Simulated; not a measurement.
## Single-point calculation of C3H9Ga

- system: C3H9Ga
- method: RKS BLYP-D4/def2-TZVPP

The geometry comes from this level: PBE0-D4/def2-TZVP.

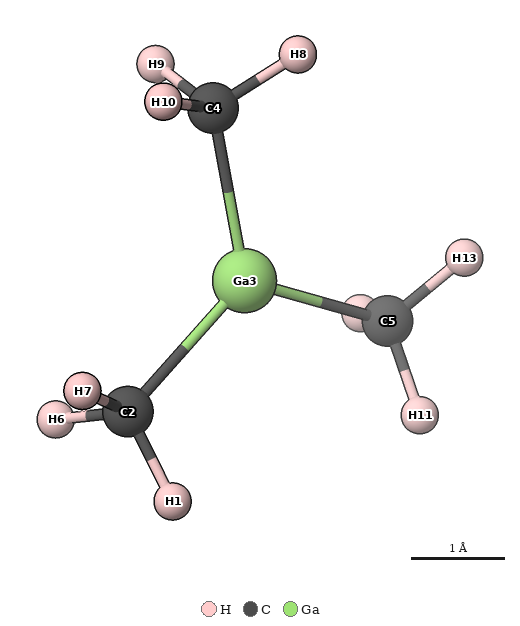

*The structure (ball-and-stick view, seen at a tilt; atoms are numbered from 1 in the order of the input). Sticks mark near contacts.*

Bond lengths as drawn: C–Ga 1.98 Å and C–H 1.09 to 1.10 Å.

**Results in brief**

- outcome: converged
- total energy: −55637.7227 eV
- mean-field energy: −55637.2418 eV
- dispersion energy: −0.4809 eV
- SCF solution under orbital rotations: stable
- hardware: 4 CPU threads, shared host
- wall time: 1.7 s (CPU time 5.5 s)
- peak memory: 0.82 GiB

**The input**
```yaml
crystal:
  periodic: [false, false, false]
  atoms:
    - {symbol: H, position_ang: [-1.579132, 1.969812, 0.480634]}
    - {symbol: C, position_ang: [-0.632257, 1.764488, 0.984183]}
    - {symbol: Ga, position_ang: [0.504406, 0.520022, -0.047386]}
    - {symbol: C, position_ang: [1.826597, -0.613206, 0.886679]}
    - {symbol: C, position_ang: [0.390428, 0.482445, -2.019794]}
    - {symbol: H, position_ang: [-0.109266, 2.720994, 1.092916]}
    - {symbol: H, position_ang: [-0.838933, 1.393849, 1.990307]}
    - {symbol: H, position_ang: [2.040370, -1.532755, 0.338009]}
    - {symbol: H, position_ang: [2.769833, -0.063265, 0.976757]}
    - {symbol: H, position_ang: [1.505473, -0.870483, 1.898137]}
    - {symbol: H, position_ang: [-0.605770, 0.748455, -2.379137]}
    - {symbol: H, position_ang: [1.090525, 1.216759, -2.433198]}
    - {symbol: H, position_ang: [0.666284, -0.491772, -2.428659]}
basis:
  gaussian: {orbitals: def2-TZVPP}
hamiltonian: {xc: {name: BLYP}, dispersion: d4}
```

Launched with:
```bash
dft run in.yaml --threads 4 --pin off --events-out ev --progress --plain --max-ram 66560MiB --backend cpu
```

**The program's output**
```
Functional definition: BLYP
  name "BLYP"
  cite "Becke, Phys. Rev. A 38, 3098 (1988) doi:10.1103/PhysRevA.38.3098"
  cite "Lee, Yang & Parr, Phys. Rev. B 37, 785 (1988) doi:10.1103/PhysRevB.37.785"
  parameter beta = 0.0042
  parameter a = 0.04918
  parameter b = 0.132
  parameter c = 0.2533
  parameter d = 0.349
  exchange = b88_x(beta = beta)
  correlation = lyp_c(a = a, b = b, c = c, d = d)
1439 factors; their error is unknown
mean field evaluation 1: about -55607.7705 eV, gradient 1.2e2 eV
mean field evaluation 2: about -55565.4677 eV, gradient 1.7e2 eV
mean field evaluation 4: about -55637.0237 eV, gradient 1.4e1 eV
mean field evaluation 8: about -55637.2411 eV, gradient 5.1e-1 eV
mean field evaluation 16: about -55637.2414 eV, gradient 3.3e-5 eV
mean field -55637.24139133 eV, -2044.6309088547 hartree, gradient 3.3e-5 eV, S^2 0.000000; 0 other end points of the search recorded, 0 dependent functions left out
reference -55637.24181776 eV, -2044.6309245257 hartree; 29, 29 occupied and 238, 238 virtual orbitals, 1439 factors
Total energy: -55637.72272061 eV, -2044.6485973794 hartree
```

Hardware: 4 threads of AMD EPYC 7R13. The machine was shared with other jobs. The program was a development build.
